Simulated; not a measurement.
# The (110) face of CsCl-type AlNi (12-atom slab): surface electronic structure, part 2 of 3

Wanted: the bands by layer, the work function or ionisation potential, and valence spectra of the (110) face of CsCl-type AlNi (12-atom slab).

From the literature, measured:
- Work function, clean surface: 4.81 eV (photoemission low-energy cutoff; clean sputtered and annealed single crystal). “The Static and Dynamic Lattice Changes Induced by Hydrogen Adsorption on NiAl(110)”, 2002, arxiv:cond-mat/0205623.
- Band energy, Sigma4 surface state at Gamma-bar against Fermi level, clean surface: -1.1 eV (ARUPS, normal emission, 17 eV photons; clean single crystal). “The Static and Dynamic Lattice Changes Induced by Hydrogen Adsorption on NiAl(110)”, 2002, arxiv:cond-mat/0205623.

DFT, PBEsol, plane-wave PAW, scalar-relativistic; PAW set soft_1.

So far, work function, upper face (eV): step 2 (relaxation) 4.88.

## Step 3: Layer-resolved bands, DOS and potential

This is the main run. States are solved along the surface zone's path and weighed by where they lie along the normal, since photoemission sees the top layers.

input.yaml reads:

```yaml
crystal:
  lattice:
    - [2.881, 0.0, 0.0]
    - [0.0, 4.0743492732, 0.0]
    - [0.0, 0.0, 26.185873183]
  atoms:
    - { symbol: Al, position: [1.0, 0.0, 0.695814688] }
    - { symbol: Ni, position: [0.5, 0.5, 0.6885409441], spin: 1.0 }
    - { symbol: Al, position: [1.0, 0.5, 0.6157211256] }
    - { symbol: Ni, position: [0.5, 0.0, 0.61526713], spin: 1.0 }
    - { symbol: Al, position: [1.0, 0.0, 0.538898352] }
    - { symbol: Ni, position: [0.5, 0.5, 0.538898352], spin: 1.0 }
    - { symbol: Al, position: [1.0, 0.5, 0.461101648] }
    - { symbol: Ni, position: [0.5, 0.0, 0.461101648], spin: 1.0 }
    - { symbol: Al, position: [1.0, 0.0, 0.3842788744] }
    - { symbol: Ni, position: [0.5, 0.5, 0.38473287], spin: 1.0 }
    - { symbol: Al, position: [1.0, 0.5, 0.304185312] }
    - { symbol: Ni, position: [0.5, 0.0, 0.3114590559], spin: 1.0 }
magnetization:
  spin_polarized: true
kpoints:
  mp_grid: { grid: [14, 10, 1] }
scf:
  occupations: { method: fermi_dirac, width: 0.05 }
  n_extra_bands: 11
hamiltonian:
  xc: pbesol
  pseudopotentials: { kind: paw, paw: { folder: soft_1 }, xc_functional: pbe }
output:
  forces: true
  write_potential: true
  volumetric_format: []
  dos:
    projected: true
    de: 0.05
    e_range: [-30, 12]
    method: { smearing: { sigma: 0.15, scheme: gaussian } }
  eigenstates:
    kpoints:
      - [0.5, 0.0, 0.0]
      - [0.45, 0.0, 0.0]
      - [0.4, 0.0, 0.0]
      - [0.35, 0.0, 0.0]
      - [0.3, 0.0, 0.0]
      - [0.25, 0.0, 0.0]
      # [... 28 more points ...]
      - [0.5, 0.125, 0.0]
      - [0.5, 0.0625, 0.0]
    e_range: [-8.0, 4.0]
    unfold:
      supercell_matrix: [[1, 0, 0], [0, 1, 0], [0, 0, 1]]
      layers:
        axis: 3
        edges: [0.151431, 0.422917, 0.423017, 0.576982, 0.577082, 0.848568]
```

Started as:

```console
> dft run input.yaml --threads 4 --pin off --max-ram 11264MiB --backend cpu --events-out ev --progress --plain --runs-dir out
```

Numbers of over 12 decimals in the logs are rounded to 6 here.

The log of the run:

```text
[...]
Crystal: 12 atoms, lattice volume = 307.375 Å³
Basis set: ecut = 420 eV, 6003 PW (Γ), exchange–correlation on 40×60×360 points (8 copies of the dense FFT grid, shifted against one another)
Bands: 74, of which v1, the nominal top of the filled ones, is band 63 counted from 1 (62 counted from 0)
Symmetry: 8 space group operations
[...]
k-points: 48 of 140
[...]
Starting moments: Σ|m| = 6 μB on 6 of 12 sites
[...]
SCF iter   1: F=—  HF=-37974.571174 eV  |F-HF|=—  |Δ(HF+E_count)|=         —  Δρ=5.56e-2 (↑5.56e-2 ↓4.54e-2)  dr2=1.33e1  dr2_m=6.68e0  M=1.269 μB ∫|m|=1.664 μB  β_m=0.30  ethr=3.10e-3  ⟨swp⟩=10.9  Hψ=38496  notcnv=0  defer=8
[...]
SCF iter  14: F=-37982.575368 eV  HF=-37982.575368 eV  |F-HF|=1.55e-9  |Δ(HF+E_count)|=   2.41e-9  Δρ=2.71e-7 (↑2.36e-7 ↓2.71e-7)  dr2=7.32e-10  dr2_m=6.48e-11  M=-0.000 μB ∫|m|=0.000 μB  ethr=2.53e-12  ⟨swp⟩=17.4  Hψ=54442  notcnv=0
SCF 1 converged in 14 iterations: F = -37982.575368 eV  dr2 = 7.32e-10
[...]
NSCF: frozen V_eff on 36 k-points
SCF converged after 14 iterations
Magnetization: -0.0000 μB (63.0000 up, 63.0000 down)
Absolute magnetization: 0.0000 μB (∫|ρ↑−ρ↓|, with the PAW one-centre terms)
[...]
Per-site moments (μB) at R_I (Å): [(-5.817079541128525e-7, 1.032190), (8.905765926193169e-7, 0.985790), (3.1723682793792908e-9, 0.985790), (-3.5568157690201467e-7, 1.016641), (7.190410950601864e-8, 1.016641), (-1.690299026259152e-6, 1.020624), (7.190410956275167e-8, 1.016641), (-1.6902990261411909e-6, 1.020624), (3.1723683005070168e-9, 0.985790), (-3.556815769247165e-7, 1.016641), (-5.817079542960968e-7, 1.032190), (8.905765925441307e-7, 0.985790)]
Free energy (F): -37982.575368 eV
[...]
Internal energy: -37982.531306 eV  (E = F + TS)
E sigma→0 (E₀):  -37982.553337 eV
Entropy (-TS):   -0.044062 eV (-3.672 meV/atom)
Fermi energy:    3.852459 eV
[...]
--- Forces (eV/Å), atoms counted from 1 ---
  atom   1  Al     0.00000000     0.00000000    -0.02034765
  atom   2  Ni    -0.00000000     0.00000000    -0.01339609
  atom   3  Al     0.00000000     0.00000000     0.00222855
  atom   4  Ni     0.00000000     0.00000000     0.02110401
  atom   5  Al     0.00000000     0.00000000    -0.14252871
  atom   6  Ni     0.00000000     0.00000000    -0.02288772
  atom   7  Al    -0.00000000     0.00000000     0.14252871
  atom   8  Ni     0.00000000     0.00000000     0.02288772
  atom   9  Al    -0.00000000     0.00000000    -0.00222855
  atom  10  Ni     0.00000000     0.00000000    -0.02110401
  atom  11  Al    -0.00000000     0.00000000     0.02034765
  atom  12  Ni    -0.00000000     0.00000000     0.01339609
  max |Σ_I F_I| component: 6.94e-18 eV/Å
--- Band table (eV; the first three rows and the last of 96) ---
  k-point 0 ↑: bands = [... 59 lower, 2.5724, 2.6005, 2.6631, 3.3928, 4.3687, 5.6051, 5.7701, 6.1676, ... 7 higher]
  k-point 1 ↑: bands = [... 59 lower, 2.5784, 2.7099, 2.7384, 3.2799, 3.9799, 4.9334, 6.2294, 6.2715, ... 7 higher]
  k-point 2 ↑: bands = [... 59 lower, 2.6028, 2.8538, 2.8636, 3.3688, 3.5464, 4.1314, 5.2220, 6.8342, ... 7 higher]
  k-point 47 ↓: bands = [... 59 lower, 2.8932, 2.9502, 2.9502, 3.2288, 3.2288, 3.3846, 3.3846, 5.6031, ... 7 higher]
```

Wall time 41 s (4 threads of Intel Xeon 6975P-C (Granite Rapids), shared host); peak memory 1.9 GiB; 2.7 min of CPU time.

Reading the cycles: dr2 is the Hartree energy of the density residual (eV), the measure of convergence; HF is the Harris–Foulkes estimate of the energy, which meets the free energy F at convergence.

This step gave:

| Quantity | Value |
| --- | --- |
| free energy | -37982.5754 eV |
| energy at zero smearing | -37982.5533 eV |
| smearing term TS | 0.04406 eV |
| Fermi energy | 3.852 eV |
| zero of energy | Fermi level |
| share of occupied states in no projected shell | 0.0147 of the occupied states in the window |
| DOS at the Fermi level | 5.463 states/eV/cell |
| work function, upper face | 4.837 eV |
| work function, lower face | 4.837 eV |

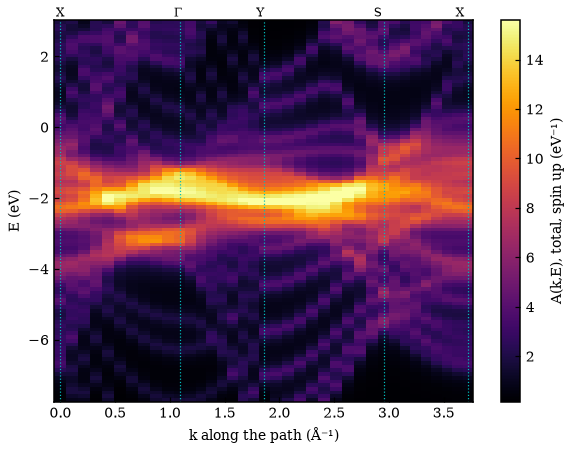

A(k,E), total, spin up over k along the path and E. Zero: Fermi level.

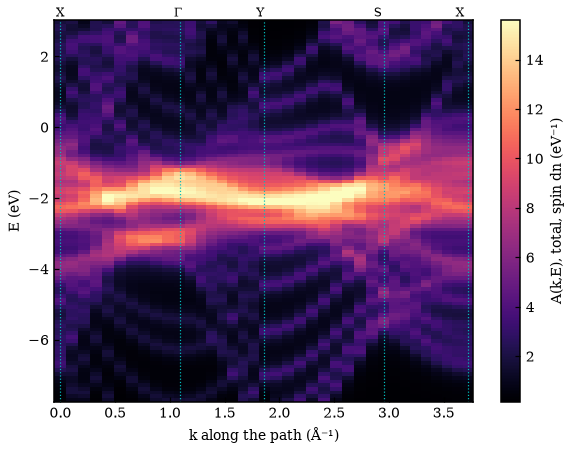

A(k,E), total, spin dn over k along the path and E. Zero: Fermi level.

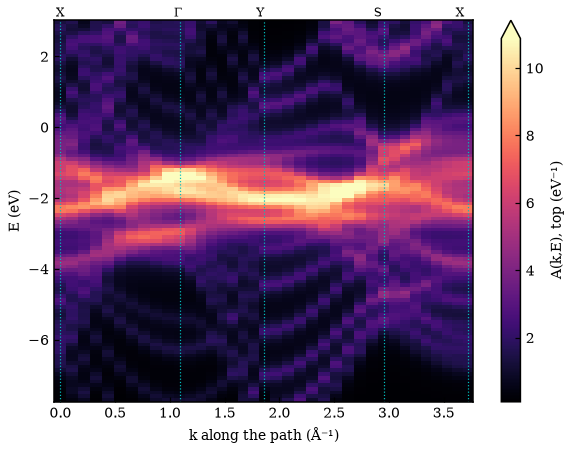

A(k,E), top over k along the path and E. Zero: Fermi level.

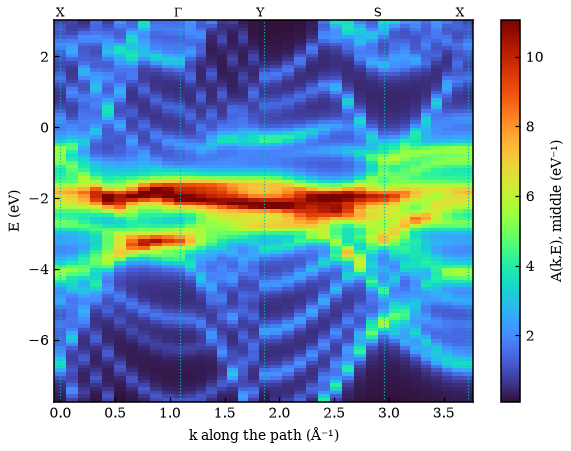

A(k,E), middle over k along the path and E. Zero: Fermi level.

Peaks of A(k,E) at the labelled points: for each region the eleven nearest the zero at most, each over 6 % of that point's highest, and the highest may be left out; weight and spread sum the levels within three half widths or 0.3 eV, so near peaks share levels. Peaks of the spectral function, the first 40 of 119 rows:

```tsv
point	weight on	E (eV)	A (1/eV)	weight near the peak	rms spread of levels (eV)
X	total	-3.24	7.402	10	0.45
X	total	-2.28	21.34	24	0.318
X	total	-1.8	18.27	26	0.373
X	total	-1.34	16.93	22	0.344
X	total	-1	17.17	18	0.283
X	total	0.24	8.194	6	0.217
X	total	1.38	4.467	4	0.292
X	total	1.98	5.015	6	0.389
X	total	2.32	5.133	6	0.338
X	total	2.78	4.802	6	0.415
X	top	-3.24	2.484	3.295	0.43
X	top	-2.32	8.098	7.655	0.277
X	top	-1.78	5.344	9.214	0.408
X	top	-1.32	6.469	7.518	0.316
X	top	-1.06	6.104	6.914	0.301
X	top	-0.46	3.882	4.481	0.305
X	top	0.24	3.028	2.356	0.222
X	top	1.38	1.422	1.448	0.288
X	top	1.98	1.904	1.939	0.361
X	top	2.3	1.547	2.129	0.363
X	top	2.8	1.805	2.108	0.397
X	middle	-4.1	5.579	4.521	0.177
X	middle	-3.2	2.449	3.241	0.328
X	middle	-2.72	5.065	4.842	0.334
X	middle	-1.82	7.615	7.568	0.268
X	middle	-0.92	5.335	5.85	0.289
X	middle	-0.64	5.52	5.167	0.228
X	middle	0.24	2.136	1.287	0.19
X	middle	1.38	1.622	1.102	0.261
X	middle	2.32	2.045	1.74	0.269
X	middle	2.76	1.199	1.781	0.396
Γ	total	-5.4	3.888	2	0
Γ	total	-3.18	20.89	20	0.233
Γ	total	-2.98	20.86	18	0.159
Γ	total	-1.82	31.01	40	0.306
Γ	total	-1.4	29.47	34	0.254
Γ	total	-0.48	5.804	2	0
Γ	total	0.52	4.272	2	0
Γ	total	1.86	6.662	6	0.236
Γ	total	2.3	5.463	8	0.383
```

The DOS has structure finer than the step of the table below, so its rows give means over 1 eV, whole bins alone (the curve runs from -12.8 to 2.73 eV). Peaks (eV: height): total -1.9: 37.5; Ni 3d -1.9: 34.4; Al 3p -3.7: 2.95, -2.9: 2.68, -1.9: 2.03, -0.3: 2.02; Al 3s -8.7: 0.789, -7.5: 0.815, -6.0: 1.36, -5.5: 1.24; Ni 4s -8.7: 0.528, -4.2: 0.495, -2.4: 0.497, -0.7: 0.408.

* holds the states left over by the projection beside any projected weight of its own. The DOS by E, zero at the Fermi level; means over each step; values in states/eV/cell:

```tsv
E (eV)	total	Ni 3d	Al 3p	Al 3s	Ni 4s	Ni 4p*
-12	0	0	0	0	0	0
-11	0.218	1.2e-4	0.0311	0.0871	0.0985	6.8e-4
-10	0.824	0.00302	0.234	0.298	0.284	0.00550
-9	1.42	0.0195	0.546	0.484	0.353	0.0158
-8	1.75	0.0618	0.741	0.603	0.320	0.0267
-7	2.38	0.186	0.987	0.862	0.303	0.0444
-6	3.29	0.641	1.19	1.15	0.244	0.0619
-5	4.00	1.40	1.37	0.914	0.255	0.0630
-4	7.01	3.76	2.20	0.523	0.408	0.114
-3	13.1	10.2	2.30	0.178	0.192	0.258
-2	29.2	26.5	1.70	0.258	0.336	0.461
-1	11.2	9.26	1.30	0.121	0.243	0.220
0	6.02	3.36	1.85	0.308	0.254	0.254
1	3.21	1.03	1.51	0.265	0.0870	0.314
2	3.31	0.670	1.11	0.522	0.644	0.364
```

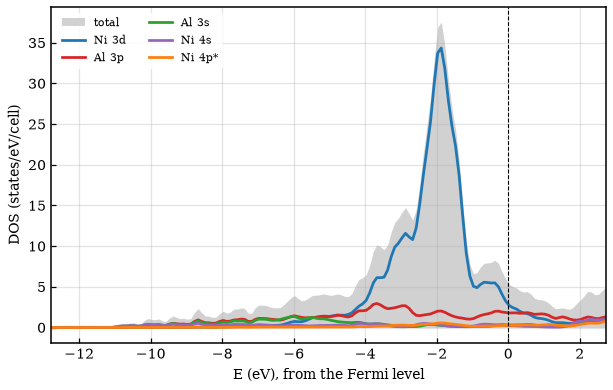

DOS against E.

This run's widths, added to any smearing of the DOS itself: Gaussian 0.15 eV, Lorentzian 0.2 eV. The intensity by binding energy, zero at the Fermi level; values in % of the maximum within 13 eV:

```tsv
binding energy (eV)	21.2 eV	150 eV	1486.7 eV	5950 eV	8047.8 eV
0	8.84	8.09	8.71	15.1	19.1
2	96.6	96.4	96.8	98.6	99.3
4	15.8	13.4	16.1	37.2	50.3
6	7.36	3.37	6.94	35.4	51.6
8	2.93	0.810	3.09	23.8	36.5
10	1.54	0.334	1.97	18.3	28.7
12	-	0.0740	0.118	0.540	0.803
```

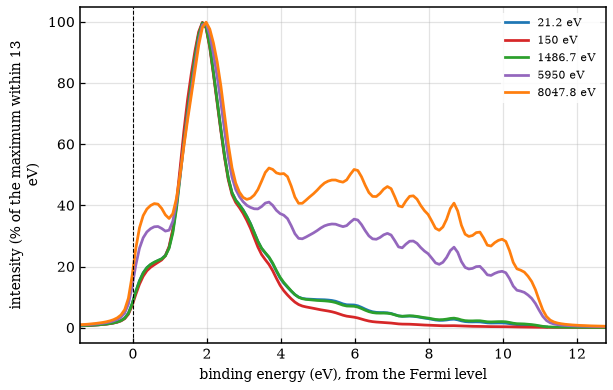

Intensity against binding energy.

Maxima picked by a test of local sharpness, so broad peaks and shoulders can be missing; peaks within 0.45 eV of a curve's cut are left out. Valence peaks, by row:

```tsv
photon energy (eV)	binding energy (eV)	height (% of the maximum within 13 eV)	main shell	its share (%)
21.2	1.9	100	Ni 3d	97.19
150	1.9	100	Ni 3d	99.46
1487	1.9	100	Ni 3d	97.81
5950	10	18.46	Ni 4s	63.54
5950	9.35	20.2	Ni 4s	59.24
5950	8.65	26.38	Ni 4s	54.71
5950	7.55	28.41	Al 3s	51.38
5950	6.9	30.85	Al 3s	58.65
5950	6	35.6	Al 3s	64.11
5950	5.4	33.93	Al 3s	61.99
5950	3.65	41.16	Ni 3d	42.24
5950	1.95	100	Ni 3d	81.62
5950	0.65	33.16	Ni 3d	50.83
8048	10	28.96	Ni 4s	66.81
8048	9.35	31.46	Ni 4s	62.72
8048	8.65	40.79	Ni 4s	58.34
8048	7.55	43.22	Ni 4s	49.4
8048	6.9	46.2	Al 3s	56.45
8048	6	51.91	Al 3s	63.37
8048	5.45	48.34	Al 3s	63.53
8048	3.7	52.3	Ni 4s	46.32
8048	1.95	100	Ni 3d	71.62
8048	0.6	40.66	Ni 4s	50.95
```

The planar mean, electrostatic potential oscillates, so the rows of the table below give means over windows of 2.04 Å about each position, cut where the curve ends. Its maxima inside the range that stand out by 2 % of the span (Å: eV): 8.0: -6.99, 9.0: -1.96, 10.0: -7.08, 11.1: -1.90, 12.1: -7.15, 13.1: -1.62, 14.1: -7.15, 15.1: -1.90, 16.1: -7.08, 17.2: -1.96, 18.2: -6.99. Its minima: 7.7: -7.30, 8.4: -7.52, 9.7: -7.80, 10.5: -7.83, 11.8: -7.86, 12.4: -7.86, 13.8: -7.86, 14.4: -7.86, 15.7: -7.83, 16.4: -7.80, 17.7: -7.52, 18.5: -7.30.

From the Fermi level. Planar mean, electrostatic potential against z; means over each step:

```tsv
z (Å)	planar mean, electrostatic potential (eV)
1.02	4.84
3.06	4.84
5.10	4.76
7.14	-1.35
9.18	-5.84
11.22	-5.99
13.26	-5.84
15.30	-5.98
17.34	-5.81
19.38	0.556
21.42	4.80
23.46	4.84
25.50	4.84
```

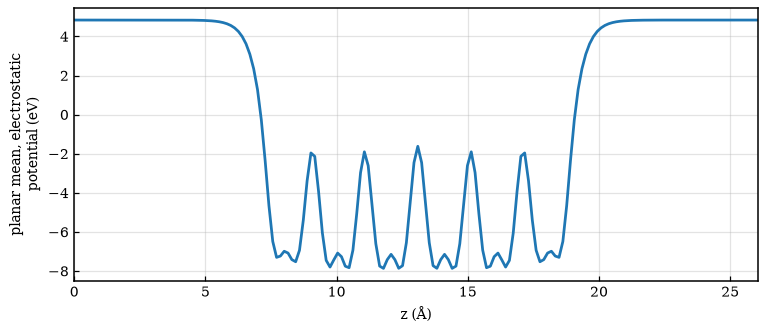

Planar mean, electrostatic potential against z.

[end of part 2 of 3]

[Logs are printed without paths, hosts, clocks, repeated set-up lines and the standing remarks that a program may print on its own settings, such as how far it seeks lower states.]

[Hosts, paths, dates, database ids (printed as entryN), source tags and the programs' standing remarks are cut or masked in the printed files.]

[Maps of the electrostatic potential energy from the program leave out the sawtooth potential of an applied field or a dipole correction, so their vacuum need not be flat; work functions include it.]
